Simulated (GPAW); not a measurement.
**Dielectric function and optical constants of AlN**

Aim: the dielectric function of AlN, and the optical constants that follow from it.

Method: DFT, LDA, plane-wave PAW (GPAW data sets), scalar-relativistic, RPA, optical limit, in GPAW 26.7.0.

## (1) The structure

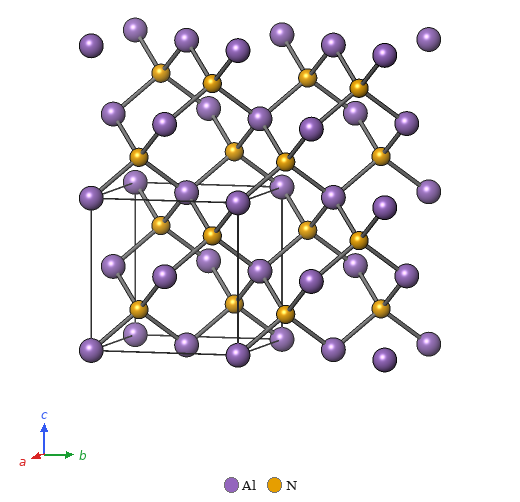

Start, viewed slightly off an axis; aluminium purple, nitrogen orange. 1×2×2 cells are drawn. This picture shows the conventional cell, with its axes. Bonds to atoms that aren't drawn are left out. Some periodic images of atoms are drawn too.

Structure file:

```cif
data_structure
_symmetry_space_group_name_H-M 'P 1'
_symmetry_Int_Tables_number 1
_cell_length_a 3.0886
_cell_length_b 3.0886
_cell_length_c 3.0886
_cell_angle_alpha 60.000
_cell_angle_beta 60.000
_cell_angle_gamma 60.000
_cell_volume 20.83
loop_
_atom_site_label
_atom_site_type_symbol
_atom_site_fract_x
_atom_site_fract_y
_atom_site_fract_z
_atom_site_occupancy
Al1 Al 0.00000 0.00000 0.00000 1
N2 N 0.25000 0.25000 0.25000 1
```

## (2) Ground state

First the ground state: is it a metal or has it a gap?

This step: DFT, LDA, plane-wave PAW (GPAW data sets), scalar-relativistic, ground state (GPAW 26.7.0).

File gs.py:

```python
from ase import Atoms
from ase.dft.bandgap import bandgap
from gpaw import GPAW, PW, FermiDirac

atoms = Atoms(['Al', 'N'],
              cell=[[0.000000000000, 2.183993559600, 2.183993559600],
                    [2.183993559600, 0.000000000000, 2.183993559600],
                    [2.183993559600, 2.183993559600, 0.000000000000]],
              scaled_positions=[[0.000000000000, 0.000000000000, 0.000000000000],
                                [0.250000000000, 0.250000000000, 0.250000000000]],
              pbc=[True, True, True])
atoms.calc = GPAW(mode=PW(450), xc='LDA', kpts={'size': (9, 9, 9), 'gamma': True},
                  occupations=FermiDirac(0.05), maxiter=150, txt='gs.txt')
print('energy (eV)', atoms.get_potential_energy())
print('Fermi level (eV)', atoms.calc.get_fermi_level())
print('valence electrons', atoms.calc.get_number_of_electrons())
print('gap (eV)', bandgap(atoms.calc, output=None)[0])
print('direct gap (eV)', bandgap(atoms.calc, direct=True, output=None)[0])
atoms.calc.write('gs.gpw')
```

Launch:

```console
$ OMP_NUM_THREADS=1 python gs.py
```

Numbers of over 12 decimals in the logs are rounded to 6 here.

Log:

```text
__  _  _
 | _ |_)|_||  |
 |__||  | ||/\| - 26.7.0

Versions:
  Python: 3.12.14
  ASE:    3.29.0
  Numpy:  2.5.5
  Scipy:  1.18.1
  Libxc:  7.0.0

Input parameters:
  mode=PW(ecut=450.000000),
  kpts=MonkhorstPack(size=(9, 9, 9), gamma=True),
  maxiter=150,
  occupations=Occupations(name='fermi-dirac', width=0.05, fixmagmom=False),
  xc=XC(name='LDA')

Diagonalizing LCAO Hamiltonian
Converting LCAO to pw mode

           N
       Al

Atoms  # Å, Bohr magnetons
|   | symbol |        x |        y |        z |    initial magnetic moments |
| 0 |     Al | 0.000000 | 0.000000 | 0.000000 | ( 0.0000,  0.0000,  0.0000) |
| 1 |      N | 1.091997 | 1.091997 | 1.091997 | ( 0.0000,  0.0000,  0.0000) |

Unit cell  # Å
| periodic |        x |        y |        z |  lengths |    angles |
|      yes | 0.000000 | 2.183994 | 2.183994 | 3.088633 | 60.000000 |
|      yes | 2.183994 | 0.000000 | 2.183994 | 3.088633 | 60.000000 |
|      yes | 2.183994 | 2.183994 | 0.000000 | 3.088633 | 60.000000 |

Number of symmetries: 24
Symmetry operations  # r_c * U_cc + t_c -> r_c
|    | kind |            matrix            |
|  0 |  E   |  1, 0, 0,  0, 1, 0,  0, 0, 1 |
|  1 |  σ   |  1, 0, 0,  0, 0, 1,  0, 1, 0 |
|  2 |  σ   |  1, 0,-1,  0, 1,-1,  0, 0,-1 |
|  3 |  C3  |  1, 0,-1,  0, 0,-1,  0, 1,-1 |
|  4 |  C3  |  1,-1, 0,  0,-1, 1,  0,-1, 0 |
|  5 |  σ   |  1,-1, 0,  0,-1, 0,  0,-1, 1 |
|  6 |  σ   |  0, 1, 0,  1, 0, 0,  0, 0, 1 |
|  7 |  C3  |  0, 1, 0,  0, 0, 1,  1, 0, 0 |
|  8 |  C2  |  0, 1,-1,  1, 0,-1,  0, 0,-1 |
|  9 |  S4  |  0, 1,-1,  0, 0,-1,  1, 0,-1 |
| 10 |  C3  |  0, 0, 1,  1, 0, 0,  0, 1, 0 |
| 11 |  σ   |  0, 0, 1,  0, 1, 0,  1, 0, 0 |
| 12 |  S4  |  0, 0,-1,  1, 0,-1,  0, 1,-1 |
| 13 |  C3  |  0, 0,-1,  0, 1,-1,  1, 0,-1 |
| 14 |  S4  |  0,-1, 1,  1,-1, 0,  0,-1, 0 |
| 15 |  C2  |  0,-1, 1,  0,-1, 0,  1,-1, 0 |
| 16 |  C3  |  0,-1, 0,  1,-1, 0,  0,-1, 1 |
| 17 |  S4  |  0,-1, 0,  0,-1, 1,  1,-1, 0 |
| 18 |  S4  | -1, 1, 0, -1, 0, 1, -1, 0, 0 |
| 19 |  C3  | -1, 1, 0, -1, 0, 0, -1, 0, 1 |
| 20 |  C3  | -1, 0, 1, -1, 1, 0, -1, 0, 0 |
| 21 |  S4  | -1, 0, 1, -1, 0, 0, -1, 1, 0 |
| 22 |  σ   | -1, 0, 0, -1, 1, 0, -1, 0, 1 |
| 23 |  C2  | -1, 0, 0, -1, 0, 1, -1, 1, 0 |

BZ-sampling:
  Number of BZ points: 729
  Number of IBZ points: 35

  Monkhorst-Pack size: [9, 9, 9]
  Monkhorst-Pack shift: [0, 0, 0]

K-points  # in reciprocal-cell coordinates
|     |                                coordinates |     weight |
|   0 | (  0.00000000,   0.00000000,   0.00000000) | 0.00137174 |
|   1 | (  0.11111111,   0.11111111,   0.00000000) | 0.00823045 |
|   2 | (  0.11111111,   0.11111111,   0.11111111) | 0.01097394 |
|   3 | (  0.22222222,   0.11111111,   0.11111111) | 0.01646091 |
|   4 | (  0.22222222,   0.22222222,   0.00000000) | 0.00823045 |
|   5 | (  0.22222222,   0.22222222,   0.11111111) | 0.03292181 |
|   6 | (  0.22222222,   0.22222222,   0.22222222) | 0.01097394 |
|   7 | (  0.33333333,   0.22222222,   0.11111111) | 0.03292181 |
|   8 | (  0.33333333,   0.22222222,   0.22222222) | 0.03292181 |
|   9 | (  0.33333333,   0.33333333,  -0.33333333) | 0.01646091 |
| ... |                                            |            |
|  34 | (  0.44444444,   0.44444444,   0.44444444) | 0.01097394 |

Plane wave coefficients: 465
Cutoff: 450.000000 eV

Spin-components: 1 (collinear spins)
Bands:           8
Projectors:      10
Spin-degeneracy: 2
Datatype:        complex128

Parallelization:
  kpt:    1
  domain: 1
  band:   1

Density:
  Valence electrons: 8.0
  Components: 1
  Grid points: [16 16 16]
  Charge: 0.0  # |e|

Potential:
  Grid points: [16 16 16]

species:
  Al:
    name:    Aluminium
    id:
    Z:       13.0
    valence: 3
    core:    10
    charge:  0.0  # [|e|]
    compensation charges:
      type: gauss
      rc: 0.34  # [Å]
      lmax: 2
    cutoffs:
      filter: 1.91  # [Å]
      core: 2.36  # [Å]
    projectors
    | kind |    occ | energy [eV] | rcut [Å] |
    |   3s |  2.000 |      -7.830 |    1.085 |
    |   3p |  1.000 |      -2.783 |    1.085 |
    |    s |        |      19.382 |    1.085 |
    |    p |        |      24.428 |    1.085 |
    |    d |        |       0.000 |    1.085 |

    Using partial waves for Al as LCAO basis

  N:
    name:    Nitrogen
    id:
    Z:       7.0
    valence: 5
    core:    2
    charge:  0.0  # [|e|]
    compensation charges:
      type: gauss
      rc: 0.18  # [Å]
      lmax: 2
    cutoffs:
      filter: 1.11  # [Å]
      core: 0.96  # [Å]
    projectors
    | kind |    occ | energy [eV] | rcut [Å] |
    |   2s |  2.000 |     -18.420 |    0.603 |
    |   2p |  3.000 |      -7.237 |    0.529 |
    |    s |        |       8.791 |    0.603 |
    |    p |        |      19.974 |    0.529 |
    |    d |        |       0.000 |    0.577 |

    Using partial waves for N as LCAO basis

Reference energy: -8049.295751  # eV

eigensolver:
  PPCG
  Converge bands: occupied
  niter=2

density mixing:
  MSR1-Mixer
  Pratt-step length: 0.05
  Maximum mixing coefficient: 0.75
  Old densities: 10
  SVD Regularization: 0.005
  Good broyden scale: 1.0
  Trust region scale: 1.0
  Backstep threshold: 4.0
  History deletion threshold: 6.0
  Fourier metric: weight=20.0, sigma=0.015

occupation numbers:
  Fermi-Dirac:
    width: 0.0500  # eV

poisson solver:
  ecut: 3600.000000  # eV

xc functional:
  name: None

convergence criteria:
- Maximum [total energy] change in last 3 cyles: 0.0005 eV / valence electron
- Maximum integral of absolute [dens]ity change: 0.0001 electrons / valence electron
- Maximum integral of absolute [eigenst]ate change: 4e-08 eV^2 / valence electron
maximum number of iterations: 150

SCF iterations
|iter     |      energy | eigst |  dens |
|iter:   1||  -17.023191 | -0.27 |       |
|iter:   2||  -16.588269 | -2.04 | -0.57 |
|iter:   3||  -15.252743 | -0.69 | -0.62 |
|iter:   4||  -15.237325 | -2.95 | -1.26 |
|iter:   5||  -15.234403 | -3.57 | -1.59 |
|iter:   6||  -15.234436c| -5.69 | -2.78 |
|iter:   7||  -15.234444c| -6.57 | -3.17 |
|iter:   8||  -15.234444c| -7.59c| -4.47c|

Converged in 8 steps
SCF loop duration: 1.975 s (0.247 s/step)
Energy contributions relative to reference atoms: (reference = -8049.295751)

Energy contributions:
  Kinetic:          12.192803
  Coulomb:          -9.104544
  Zero:             -0.070212
  External:          0.000000
  Xc:              -18.252490
  Entropy:          -0.000000
  Spinorbit:         0.000000
  ----------------------------
  Free energy:     -15.234444
  Extrapolated:    -15.234444

dipole moment: (-8.689259, -8.689259, -8.689259)  # |e|*Ang

Fermi level: 6.731
Eigenvalues  # (at kpt = [0.000, 0.000, 0.000])
| band index |      eig [eV] | occ [0-2] |
|          0 |        -9.271 |     2.000 |
|          1 |         5.762 |     2.000 |
|          2 |         5.762 |     2.000 |
|          3 |         5.762 |     2.000 |
|          4 |         9.845 |     0.000 |
|          5 |        18.061 |     0.000 |
|          6 |        18.061 |     0.000 |
|          7 |        18.061 |     0.000 |

Gap: 3.354 eV
Transition (v -> c):
  (s=0, k=0, n=3, [0.00, 0.00, 0.00]) -> (s=0, k=30, n=4, [0.44, 0.44, 0.00])
Direct/indirect transitions are different
Direct gap: 4.082 eV
Transition at: (s=0, k=0, n=3, [0.00, 0.00, 0.00])

--- standard output ---
energy (eV) -15.234444
Fermi level (eV) 6.731299
valence electrons 8.0
gap (eV) 3.354212
direct gap (eV) 4.082440
```

It took 3.7 s on 1 thread of Arm Neoverse V1, shared host; peak memory 0.12 GiB.

This step gave:

```
energy                 : -15.23 eV
Fermi energy           : 6.731 eV
gap on the k-mesh      : 3.354 eV
direct gap on the mesh : 4.082 eV
electrons              : 8
```

There is a gap, 3.35 eV on this mesh (points off the mesh can give less), so no carriers' term is needed.

## (3) Bands for the response

The response needs many more empty bands than the density does.

This step: DFT, LDA, plane-wave PAW (GPAW data sets), scalar-relativistic, bands at fixed density (GPAW 26.7.0).

File nscf.py:

```python
from ase.dft.bandgap import bandgap
from gpaw import GPAW, FermiDirac

calc = GPAW('gs.gpw').fixed_density(kpts={'size': (16, 16, 16), 'gamma': True}, nbands=23, convergence={'bands': 17},
                                    occupations=FermiDirac(0.001), txt='nscf.txt')
print('gap (eV)', bandgap(calc, output=None)[0])
print('direct gap (eV)', bandgap(calc, direct=True, output=None)[0])
print('top band over the Fermi level (eV)', min(calc.get_eigenvalues(kpt=k)[16] for k in range(len(calc.get_ibz_k_points()))) - calc.get_fermi_level())
calc.write('full.gpw', mode='all')
```

Launch:

```console
$ OMP_NUM_THREADS=1 python nscf.py
```

Log:

```text
Diagonalizing LCAO Hamiltonian
Converting LCAO to pw mode
convergence criteria:
- Maximum integral of absolute [eigenst]ate change: 4e-08 eV^2 / valence electron
maximum number of iterations: 150

SCF iterations
|iter     |      energy | eigst |  dens |
|iter:   1||             | +2.99 |       |
|iter:   2||             | +1.25 |       |
|iter:   3||             | -1.29 |       |
|iter:   4||             | -3.07 |       |
|iter:   5||             | -5.20 |       |
|iter:   6||             | -6.83 |       |
|iter:   7||             | -7.84c|       |
SCF steps: 7
  __  _  _
 | _ |_)|_||  |
 |__||  | ||/\| - 26.7.0

Versions:
  Python: 3.12.14
  ASE:    3.29.0
  Numpy:  2.5.5
  Scipy:  1.18.1
  Libxc:  7.0.0

Input parameters:
  mode=PW(ecut=450.000000),
  convergence={'bands': 17},
  gpts=array([16, 16, 16]),
  kpts=MonkhorstPack(size=(16, 16, 16), gamma=True),
  maxiter=150,
  nbands=23,
  occupations=Occupations(name='fermi-dirac', width=0.001, fixmagmom=False),
  parallel={},
  xc=XC(name='LDA')

--- standard output ---
gap (eV) 3.168948
direct gap (eV) 4.082440
top band over the Fermi level (eV) 29.270632
```

It took 20 s on 1 thread; peak memory 0.16 GiB.

Numbers from this step:

| Item | Value |
| --- | --- |
| gap on the k-mesh | 3.169 eV |

## (4) Dielectric function, RPA

Local fields let the induced charge screen the field inside the cell, which as a rule lowers ε, most along directions where the density is uneven.

This step: DFT, LDA, plane-wave PAW (GPAW data sets), scalar-relativistic, RPA, optical limit (GPAW 26.7.0).

File df.py:

```python
from gpaw.response.df import DielectricFunction

df = DielectricFunction('full.gpw', frequencies={'type': 'nonlinear', 'domega0': 0.03, 'omega2': 8},
                        ecut=80,
                        eta=0.1,
                        nbands=17,
                        txt='df.txt')
for direction in ['x']:
    df.get_dielectric_function(xc='RPA', direction=direction, filename=f'df_{direction}.csv')
```

Launch:

```console
$ OMP_NUM_THREADS=1 python df.py
```

Log:

```text
Using integrator: PointIntegrator
NonLinearFrequencyDescriptor(from 0.000 to 50.622 eV, 467 points)
Nonperiodic BCs:  [False False False]
Using integrator: PointIntegrator
NonLinearFrequencyDescriptor(from 0.000 to 50.622 eV, 467 points)
Nonperiodic BCs:  [False False False]

Calculating chi0 body with:
    Ground state adapter containing:
    Number of spins: 1
    Number of kpoints: 4096
    Number of irreducible kpoints: 145
    Number of completely occupied states: 4
    Number of partially occupied states: 4

    Linear response parametrization:
    q_c: [0.0, 0.0, 0.0]
    Number of frequency points: 467
    Planewave cutoff: 80.0
    Number of bands: 17
    Number of planewaves: 27
    Broadening (eta): 0.1

Integrating chi0 body.

Symmetries of q_c:
    Direct symmetries (Uq -> q): 24
    Indirect symmetries (TUq -> q): 24
In total 48 allowed symmetries.

145 groups of equivalent kpoints. 96.4599609375% reduction.

Integral kind: spectral function

Calculating chi0 optical extensions with:
    Ground state adapter containing:
    Number of spins: 1
    Number of kpoints: 4096
    Number of irreducible kpoints: 145
    Number of completely occupied states: 4
    Number of partially occupied states: 4

    Linear response parametrization:
    Number of frequency points: 467
    Planewave cutoff: 80.0
    Number of bands: 17
    Number of planewaves: 27
    Broadening (eta): 0.1
Integrating chi0 head and wings.

Symmetries of q_c:
    Direct symmetries (Uq -> q): 24
    Indirect symmetries (TUq -> q): 24
In total 48 allowed symmetries.

145 groups of equivalent kpoints. 96.4599609375% reduction.

Integral kind: spectral function wings
```

The job ended after 4.3 s (1 thread; peak memory 0.21 GiB).

Read-outs, printed or worked out from the files:

* electronic dielectric constant ε∞, mean over x, y and z (by symmetry where fewer were run): 4.487
* main peak of Im epsilon, first axis: 7.599 eV

Some rows of df_x.csv (energy; Re and Im without local fields; Re and Im with them):

```text
0.000000, 4.831035, 0.000000, 4.487464, 0.000000
0.429336, 4.842193, 0.005224, 4.497459, 0.004679
0.878195, 4.878335, 0.010970, 4.529838, 0.009829
1.347938, 4.945183, 0.017676, 4.589737, 0.015841
1.840057, 5.051957, 0.026068, 4.685451, 0.023375
2.356191, 5.214305, 0.037529, 4.831098, 0.033689
2.898142, 5.461498, 0.055250, 5.053227, 0.049713
3.467895, 5.860204, 0.089882, 5.412992, 0.081426
4.067647, 6.600728, 0.316502, 6.086387, 0.300278
4.699832, 7.433145, 0.943978, 6.788865, 0.893097
5.367152, 8.352262, 2.115525, 7.481670, 1.837983
6.072622, 7.661563, 4.668619, 6.955967, 4.052492
6.819608, 6.416298, 7.972295, 6.349345, 7.038315
7.611886, 3.066680, 8.645620, 3.197319, 8.120609
8.453705, -0.449447, 4.397273, -0.674268, 4.179346
9.349861, 2.819762, 5.118557, 2.723116, 4.187750
10.305790, 2.162382, 5.438491, 1.654943, 4.724790
11.327680, 0.630581, 5.876106, 0.900513, 4.388438
12.422601, -1.010024, 5.722898, 0.459419, 4.423083
13.598673, -1.913680, 3.193714, -0.927906, 3.423606
14.865263, -1.901215, 2.130169, -1.354881, 2.761986
```

The Im ε, E ∥ x has structure finer than the step of the table below, so its rows give means over 0.5 eV, whole bins alone (the curve runs from 0 to 15.0 eV). Peaks (eV: height): 7.61: 8.12, 9.82: 4.77, 11.03: 4.95, 12.75: 5.01.

Values under the direct gap are tails of Lorentzian lines. Table of Im ε, E ∥ x by photon energy; means over each step:

```csv
photon energy (eV),"Im ε, E ∥ x"
0.5,0.00548
1.0,0.0113
1.5,0.0181
2.0,0.0263
2.5,0.0375
3.0,0.0543
3.5,0.0866
4.0,0.238
4.5,0.787
5.0,1.67
5.5,2.74
6.0,3.93
6.5,4.80
7.0,6.63
7.5,7.50
8.0,7.10
8.5,3.84
9.0,2.78
9.5,4.13
10.0,4.30
10.5,4.21
11.0,4.59
11.5,4.30
12.0,4.17
12.5,4.62
13.0,4.40
13.5,3.39
14.0,3.05
14.5,2.84
```

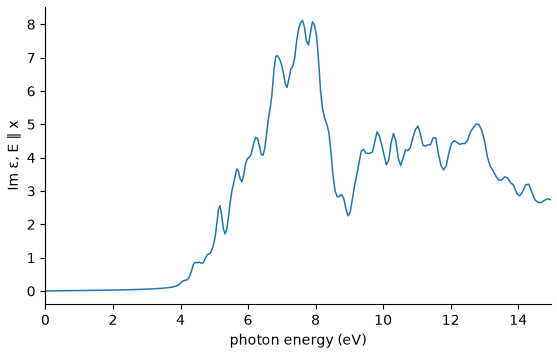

Im ε, E ∥ x, plotted against photon energy.

Table of Re ε, E ∥ x by photon energy:

```csv
photon energy (eV),"Re ε, E ∥ x"
0,4.49
2,4.73
4,6.02
6,6.99
8,0.512
10,1.39
12,1.05
14,-1.06
```

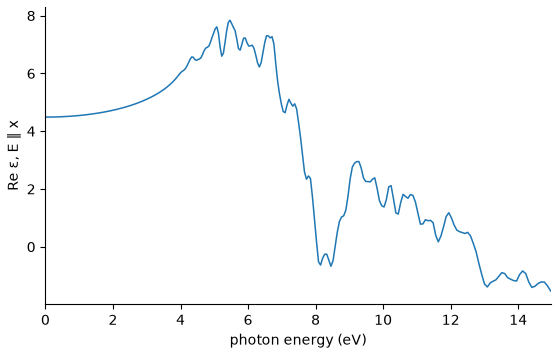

Re ε, E ∥ x, plotted against photon energy.

The Im ε, E ∥ x has structure finer than the step of the table below, so its rows give means over 0.5 eV, whole bins alone (the curve runs from 0 to 15.0 eV). Peaks (eV: height): without local fields 6.82: 7.97, 7.55: 8.68, 9.82: 5.32, 11.03: 6.52, 12.02: 6.22; with local fields 7.61: 8.12, 9.82: 4.77, 11.03: 4.95, 12.75: 5.01.

Values under the direct gap are tails of Lorentzian lines. Im ε, E ∥ x against photon energy; means over each step:

```csv
photon energy (eV),without local fields,with local fields
0.5,0.00612,0.00548
1.0,0.0127,0.0113
1.5,0.0202,0.0181
2.0,0.0294,0.0263
2.5,0.0417,0.0375
3.0,0.0603,0.0543
3.5,0.0954,0.0866
4.0,0.253,0.238
4.5,0.825,0.787
5.0,1.81,1.67
5.5,3.15,2.74
6.0,4.47,3.93
6.5,5.60,4.80
7.0,7.35,6.63
7.5,8.12,7.50
8.0,7.47,7.10
8.5,4.16,3.84
9.0,3.46,2.78
9.5,4.88,4.13
10.0,4.72,4.30
10.5,5.16,4.21
11.0,6.05,4.59
11.5,5.66,4.30
12.0,5.72,4.17
12.5,5.71,4.62
13.0,4.12,4.40
13.5,3.16,3.39
14.0,2.80,3.05
14.5,2.34,2.84
```

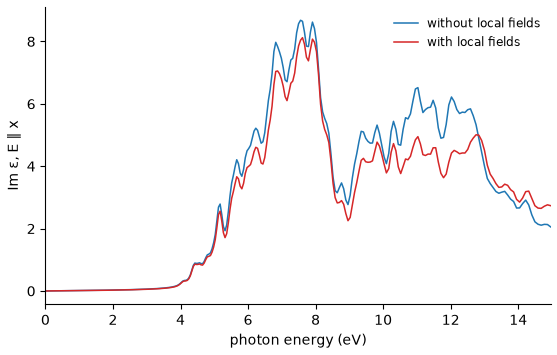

Im ε, E ∥ x against photon energy.

Table of refractive index n and extinction k by photon energy:

```csv
photon energy (eV),n,k
0,2.12,0
2,2.17,0.00604
4,2.45,0.0480
6,2.74,0.726
8,2.04,1.91
10,1.70,1.23
12,1.66,1.31
14,1.00,1.44
```

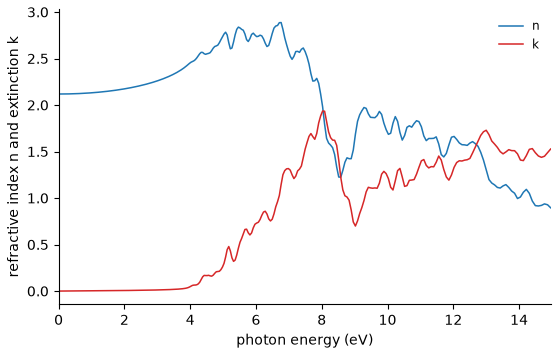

Refractive index n and extinction k against photon energy.

The loss function −Im 1/ε at q → 0, E ∥ x has structure finer than the step of the table below, so its rows give means over 0.5 eV, whole bins alone (the curve runs from 0 to 15.0 eV). Peaks (eV: height): 8.64: 0.343, 10.45: 0.233, 11.79: 0.266, 14.04: 0.315.

Values under the direct gap are tails of Lorentzian lines. Loss function −Im 1/ε at q → 0, E ∥ x against energy loss; means over each step:

```csv
energy loss (eV),"loss function −Im 1/ε at q → 0, E ∥ x"
0.5,2.7e-4
1.0,5.5e-4
1.5,8.5e-4
2.0,0.00118
2.5,0.00157
3.0,0.00207
3.5,0.00290
4.0,0.00645
4.5,0.0179
5.0,0.0305
5.5,0.0437
6.0,0.0611
6.5,0.0679
7.0,0.0919
7.5,0.103
8.0,0.139
8.5,0.268
9.0,0.242
9.5,0.179
10.0,0.199
10.5,0.209
11.0,0.201
11.5,0.228
12.0,0.231
12.5,0.215
13.0,0.215
13.5,0.270
14.0,0.294
14.5,0.293
```

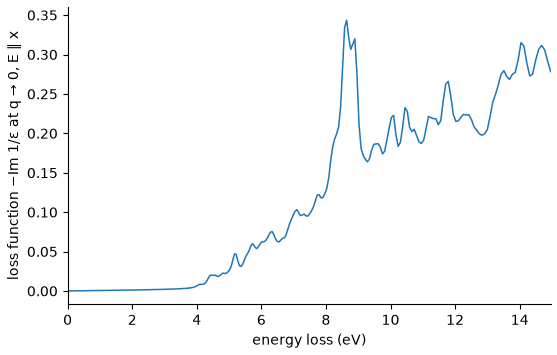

Loss function −Im 1/ε at q → 0, E ∥ x against energy loss.

From ε follow the optical constants at some laser and lamp lines:

```csv
wavelength (nm),n,k,R (%),1/α
1550,2.13,0.002,13.0,59 µm
1064,2.14,0.003,13.1,27 µm
800,2.15,0.004,13.3,15 µm
633,2.17,0.006,13.6,8.6 µm
405,2.27,0.012,15.0,2.6 µm
308,2.46,0.053,17.8,462 nm
193,2.68,0.761,24.1,20 nm
```

Below the direct gap, k and the depth come from the tails of the Lorentzian lines, not from transitions.

Rows near the edge hang on the gap, which this functional as a rule makes too small, and phonon-assisted absorption is left out.

## (5) Outcome

| Property | Result |
| --- | --- |
| electronic dielectric constant ε∞, mean over x, y and z (by symmetry where fewer were run) (RPA) | 4.49 |
| main peak of Im epsilon, first axis | 7.60 eV |

At this level (LDA, RPA) AlN has ε∞ = 4.49 and n = 2.13 at 1550 nm, and Im ε peaks at 7.6 eV. On the mesh the gap is 3.17 eV and the least direct gap 4.08 eV, so on this mesh the band edges lie at different points. Local fields change the static value along x from 4.83 to 4.49 (-7 %). Distinct maxima of Im ε, read by a parabola through the highest points, lie at 6.86 eV (7.1), 7.60 eV (8.1), 7.92 eV (8.1) and 12.78 eV (5.0). Excitons and phonon-assisted transitions are missing; LDA gaps are as a rule too small, which pulls the onset down and ε∞ up. The sum runs over mesh points, so small or evenly spaced maxima can still be ripples of the mesh.

[Machine, clock and banner lines and Python warnings are left out of the logs.]

[Logs are printed without paths, hosts, clocks, repeated set-up lines and the standing remarks that a program may print on its own settings, such as how far it seeks lower states.]

[Hosts, paths, dates, database ids (printed as entryN), source tags and the programs' standing remarks are cut or masked in the printed files.]
